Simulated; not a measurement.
# The vacancy V_O (site 2) in ThTi2O6 (C2/m) at charge −1, part 2 of 3

One charge state (−1) of a vacancy in ThTi2O6 (C2/m), run in a cell of 72 host atoms with 1 O taken out.

Plane-wave PAW DFT, PBEsol; relaxation and single points of a defect supercell at fixed charge in a uniform background.

So far: The structure; Relaxing the atoms, PBEsol.

## (3) Geometry

Level of this step: plane-wave PAW DFT, PBEsol; relaxation of all atoms of a supercell at fixed charge in a uniform background; PAW set soft_1.

Random displacements of about 0.05 Å break the site symmetry at the start, so that the relaxation can reach a distorted minimum if there is one. Forces are taken at the zone centre alone. The cell holds 1 electron more than the neutral one, with a uniform background that keeps it neutral on the whole. The electron count is odd, so at least one spin is unpaired; this run locks the moment at 1 μB.

Run again with a Fermi–Dirac width of 0.01 eV in place of fixed occupations.

File qm1_M1.relax_smeared/input.yaml:

```yaml
crystal:
  lattice:
    - [0.0, -3.80882009, 0.0]
    - [-4.92662436, -1.90441005, 0.01848505]
    - [-1.46928138, -1.90441005, -6.08396302]
  atoms:
    - { symbol: Th, position: [0.0, 0.0, 0.0] }
    - { symbol: Ti, position: [0.176814, 0.253052, 0.39332] }
    - { symbol: Ti, position: [0.823186, 0.746948, 0.60668] }
    - { symbol: O, position: [0.724027, 0.149763, 0.402183] }
    - { symbol: O, position: [0.275973, 0.850237, 0.597817] }
    - { symbol: O, position: [0.345101, 0.203703, 0.106094] }
    - { symbol: O, position: [0.975249, 0.360478, 0.689024] }
    - { symbol: O, position: [0.024751, 0.639522, 0.310976] }
    - { symbol: O, position: [0.654899, 0.796297, 0.893906] }
  supercell: [2, 2, 2]
  defects: [{ vacancy: 32 }]
total_charge: -1
basis:
  ecutwfc: 420
  xc_grid: 2
hamiltonian:
  xc: pbesol
  pseudopotentials: { kind: paw, paw: { folder: soft_1 }, xc_functional: pbe }
kpoints:
  mp_grid: { grid: [1, 1, 1] }
magnetization:
  spin_polarized: true
  initial_magnetization: 1
  spin_locking: { lock_magnetization: hard }
scf:
  occupations: { method: fermi_dirac, width: 0.01 }
  max_iter: 60
output:
  forces: true
  charged_corrections:
    epsilon: [[5.55, 0.0, 0.29], [0.0, 5.68, 0.0], [0.29, 0.0, 5.39]]
    static_epsilon: [[24.55, 0.0, 6.17], [0.0, 40.35, 0.0], [6.17, 0.0, 27.77]]
    defect_position: [0.172551, 0.601852, 0.553047]
relax:
  f_tol: 0.02
  max_steps: 60
  random_displacement: { amplitude: 0.05, seed: 9740 }
checkpoint:
  write: "../qm1_M1.relax_smeared.run"
  compress: false
  write_wavefunctions: true
  write_every: 100000
```

Launch:

```
dft run input.yaml --threads 4 --pin off --max-ram 17899MiB --backend cpu --events-out ev --progress --plain --runs-dir out
```

Numbers of over 12 decimals in the logs are rounded to 6 here.

Output:

```text
[...]
Warning: where an SCF of this run starts from atoms to list the orders of its open shells, Th (sites 0, 9, 18, 27, 35, 44, 53, 62, from 0) starts with 0.34 μB on its 5f shell, in the place of the 0.01 μB that the deck gives it: an open f shell starts with all [...]
[...]
Crystal: 71 atoms, lattice volume = 914.134 Å³
Basis set: ecut = 420 eV, 17877 PW (Γ), exchange–correlation on 108×144×180 points (8 copies of the dense FFT grid, shifted against one another)
Bands: 357, of which v1, the nominal top of the filled ones, is band 286 counted from 1 (285 counted from 0)
Symmetry: 1 space group operations
k-points: 1
[...]
Starting moments: Σ|m| = 1 μB on 71 of 71 sites
[...]
SCF iter   1: F=—  HF=-170415.400141 eV  |F-HF|=—  |Δ(HF+E_count)|=         —  Δρ=2.75e-2 (↑2.46e-2 ↓2.75e-2)  dr2=3.60e1  dr2_m=4.07e-1  M=1.000 μB ∫|m|=1.135 μB  β_m=0.30  ethr=3.10e-3  ⟨swp⟩=6.0  Hψ=2354  notcnv=0  defer=71
[...]
SCF iter  17: F=-170541.709376 eV  HF=-170541.709376 eV  |F-HF|=3.65e-7  |Δ(HF+E_count)|=   6.38e-7  Δρ=3.89e-6 (↑3.89e-6 ↓2.24e-6)  dr2=4.91e-7  dr2_m=1.67e-8  M=1.000 μB ∫|m|=1.776 μB  ethr=1.89e-10  ⟨swp⟩=5.0  Hψ=1839  notcnv=0
SCF 1 converged in 17 iterations: F = -170541.709376 eV  dr2 = 4.91e-7
[...]
relax step   1: F+E_penalty+E_count = -170541.70937551 eV  Δ(F+E_penalty+E_count) = +0.000e0 eV  max|allowed force component| = 1.933e0 eV/Å  Δτ_max = 0.0000 Å  (17 SCF iters, dr2 threshold 1.00e-5 eV, accepted)
[... the SCF cycles and remarks between the steps are left out from here to the last step ...]
relax step   2: F+E_penalty+E_count = -170542.66854495 eV  Δ(F+E_penalty+E_count) = -9.592e-1 eV  max|allowed force component| = 1.225e0 eV/Å  Δτ_max = 0.1619 Å  (14 SCF iters, dr2 threshold 1.00e-4 eV, accepted)
relax step   3: F+E_penalty+E_count = -170543.16221223 eV  Δ(F+E_penalty+E_count) = -4.937e-1 eV  max|allowed force component| = 8.354e-1 eV/Å  Δτ_max = 0.2000 Å  (12 SCF iters, dr2 threshold 9.38e-5 eV, accepted)
relax step   4: F+E_penalty+E_count = -170543.33776297 eV  Δ(F+E_penalty+E_count) = -1.756e-1 eV  max|allowed force component| = 3.297e-1 eV/Å  Δτ_max = 0.2000 Å  (11 SCF iters, dr2 threshold 1.00e-4 eV, accepted)
relax step   5: F+E_penalty+E_count = -170543.43008589 eV  Δ(F+E_penalty+E_count) = -9.232e-2 eV  max|allowed force component| = 1.688e-1 eV/Å  Δτ_max = 0.1258 Å  (19 SCF iters, dr2 threshold 1.69e-5 eV, accepted)
relax step   6: F+E_penalty+E_count = -170543.44088517 eV  Δ(F+E_penalty+E_count) = -1.080e-2 eV  max|allowed force component| = 8.059e-2 eV/Å  Δτ_max = 0.0290 Å  (17 SCF iters, dr2 threshold 4.44e-6 eV, accepted)
relax step   7: F+E_penalty+E_count = -170543.44303995 eV  Δ(F+E_penalty+E_count) = -2.155e-3 eV  max|allowed force component| = 3.159e-2 eV/Å  Δτ_max = 0.0199 Å  (19 SCF iters, dr2 threshold 1.48e-6 eV, accepted)
SCF iter   1: F=—  HF=-170543.443639 eV  |F-HF|=—  |Δ(HF+E_count)|=         —  Δρ=1.61e-4 (↑1.61e-4 ↓1.43e-4)  dr2=5.81e-4  dr2_m=3.18e-5  M=1.000 μB ∫|m|=3.128 μB  β_m=0.65  ethr=1.14e-6  ⟨swp⟩=4.5  Hψ=1615  notcnv=0  defer=118
[...]
SCF iter  20: F=-170543.443449 eV  HF=-170543.443449 eV  |F-HF|=6.61e-9  |Δ(HF+E_count)|=  2.91e-11  Δρ=5.03e-7 (↑5.03e-7 ↓3.88e-8)  dr2=7.20e-9  dr2_m=4.98e-10  M=1.000 μB ∫|m|=3.128 μB  ethr=1.01e-12  ⟨swp⟩=1.0  Hψ=1436  notcnv=0
the starting moments were not kept: 3 of 71 ended reversed and 15 kept their direction, counting a site from 0.1 of the cell's largest site moment. [...]
SCF 8 converged in 20 iterations: F = -170543.443449 eV  dr2 = 7.20e-9
relax step   8: F+E_penalty+E_count = -170543.44344928 eV  Δ(F+E_penalty+E_count) = -4.093e-4 eV  max|allowed force component| = 5.620e-3 eV/Å  Δτ_max = 0.0045 Å  (20 SCF iters, accepted)
NSCF: frozen V_eff on 1 k-points
the band table was solved once a step of the walk had ended and its energy, with any forces and stress, was formed, with the checks that follow a solve (3013 applications of the Hamiltonian). They found nothing against the state; [...]
SCF converged after 20 iterations
Stability checked in part: among states of this total moment the steps that led to this state did not find it unstable. No probe was made; neither looks for a lower state of another moment (fixed_total_moment; see scf.lower_state_search)
Magnetization: 1.0000 μB (286.0000 up, 285.0000 down)
Absolute magnetization: 3.1691 μB (∫|ρ↑−ρ↓|, with the PAW one-centre terms)
[...]
Per-site moments (μB) at R_I (Å): [(0.00214096, 0.955438), (0.080565, 0.771793), (0.110725, 0.762711), [... 68 left out ...]
Free energy (F): -170543.443449 eV
[...]
Internal energy: -170543.429662 eV  (E = F + TS)
E sigma→0 (E₀):  -170543.436556 eV
Entropy (-TS):   -0.013788 eV (-0.194 meV/atom)
Fermi energy:    11.568924 (↑ 11.569029, ↓ 11.382866) eV
[...]
--- Forces (eV/Å), atoms counted from 1 ---
  atom   1  Th    -0.00242409     0.00225613    -0.00157415
  atom   2  Ti    -0.00053948     0.00122458    -0.00248376
  [... 6 atoms left out ...]
  atom   9  O     -0.00118662    -0.00022337    -0.00196049
  [... 4 atoms left out ...]
  atom  14  O      0.00078936    -0.00041067    -0.00257828
  [... 10 atoms left out ...]
  atom  25  O     -0.00211928    -0.00051374     0.00315147
  [... 2 atoms left out ...]
  atom  28  Th     0.00219453     0.00463624    -0.00014564
  atom  29  Ti     0.00484898     0.00284265    -0.00088342
  [... 1 atom left out ...]
  atom  31  O     -0.00322961    -0.00298404     0.00090793
  [... 2 atoms left out ...]
  atom  34  O      0.00142776     0.00032946    -0.00112814
  [... 25 atoms left out ...]
  atom  60  O     -0.00129536     0.00072597     0.00220845
  [... 2 atoms left out ...]
  atom  63  Th    -0.00124866    -0.00323867    -0.00057607
  [... 2 atoms left out ...]
  atom  66  O     -0.00175093    -0.00046316    -0.00007977
  [... 5 atoms left out ...]
  max |Σ_I F_I| component: 9.54e-6 eV/Å
[...]
--- Band table (eV) ---
[...]
--- Relaxed structure (8 steps of the walk, 8 accepted, 0 SCFs on fresh bases) ---
  F+E_penalty+E_count = -170543.44344928 eV   max|allowed force component| = 5.620e-3 eV/Å
  atoms:
    - { symbol: Th, position: [0.000487, 6.948371650428056e-5, 0.000826] }
    - { symbol: Ti, position: [0.088945, 0.125757, 0.198078] }
    [... 6 atoms left out ...]
    - { symbol: O, position: [0.318494, 0.416994, 0.447568] }
    [... 4 atoms left out ...]
    - { symbol: O, position: [0.136944, 0.424113, 0.803680] }
    [... 10 atoms left out ...]
    - { symbol: O, position: [0.480454, 0.679559, 0.347082] }
    [... 2 atoms left out ...]
    - { symbol: Th, position: [-0.005149, 0.498327, 0.500075] }
    - { symbol: Ti, position: [0.084579, 0.625730, 0.707181] }
    [... 1 atom left out ...]
    - { symbol: O, position: [0.361920, 0.577021, 0.686694] }
    [... 2 atoms left out ...]
    - { symbol: O, position: [0.017301, 0.815084, 0.652754] }
    [... 25 atoms left out ...]
    - { symbol: O, position: [0.994604, 0.679573, 0.347047] }
    [... 2 atoms left out ...]
    - { symbol: Th, position: [0.508720, 0.498053, 0.499954] }
    [... 2 atoms left out ...]
    - { symbol: O, position: [0.876017, 0.577102, 0.686588] }
    [... 5 atoms left out ...]
```

Wall time 5.5 min (4 threads of Arm Neoverse V2, shared host); peak memory 2.2 GiB; 21 min of CPU time.

The steps of the relaxation:

```csv
step,energy less that of the first step (eV),largest force component (eV/Å)
1,0.0000,1.9333
2,-0.9592,1.2253
3,-1.4528,0.8354
4,-1.6284,0.3297
5,-1.7207,0.1688
6,-1.7315,0.0806
7,-1.7337,0.0316
8,-1.7341,0.0056
```

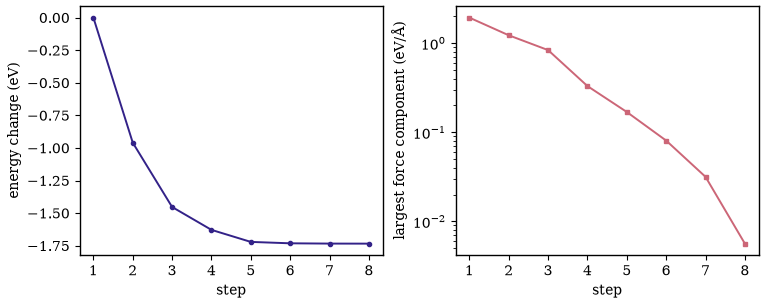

Energy and largest force along the relaxation.

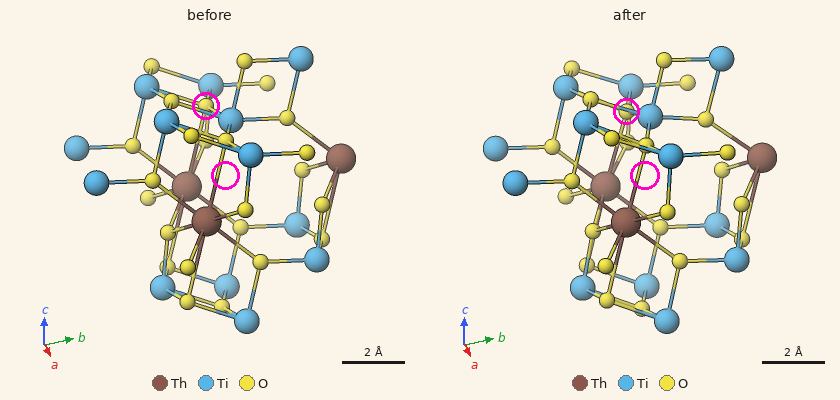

Before and after: the atoms that start within 5 Å of the centre. O66, which moves most, is ringed if it is among them. A ring with no atom in it marks the empty centre.

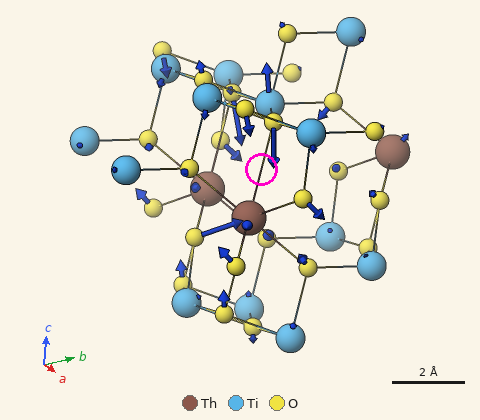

Displacements in the relaxation from the typed sites near the centre, exaggerated, the mean shift taken out; the longest in the cell stands for 0.19 Å. A ring marks the centre wherever it is empty.

The atoms that moved most (Å, from the sites as typed, ahead of the random displacement, the mean shift of all atoms taken out):

```csv
atom,dx,dy,dz,length
O66,0.024,-0.054,0.179,0.188
O31,0.025,0.054,0.178,0.187
O9,-0.184,0.000,-0.004,0.184
Ti29,-0.019,-0.002,-0.126,0.127
O68,-0.053,0.001,0.087,0.102
O49,0.003,0.000,0.090,0.090
O44,0.040,-0.001,-0.077,0.086
O40,-0.013,-0.009,-0.074,0.075
```

The largest force component ends at 0.0056 eV/Å, within the tolerance of 0.02 eV/Å. The energy fell by 1.73 eV, counted from the randomly displaced start.

The atoms nearest to the centre after the run:

```csv
atom,distance (Å)
Ti29,1.997
Th28,2.365
Th63,2.378
O66,2.463
O31,2.473
O9,2.484
O34,2.680
O60,3.118
O25,3.126
```

(Part 2 of 3 ends here.)

[Logs are printed without paths, hosts, clocks, repeated set-up lines and the standing remarks that a program may print on its own settings, such as how far it seeks lower states.]

[Hosts, paths, dates, database ids (printed as entryN), source tags and the programs' standing remarks are cut or masked in the printed files.]

[A defect's name tells the site on which it was built; relaxed atoms can leave that site.]

[For some hosts the program warned that the k-mesh of the response run may be too coarse for force constants and the static dielectric constant; such warnings are not shown here.]
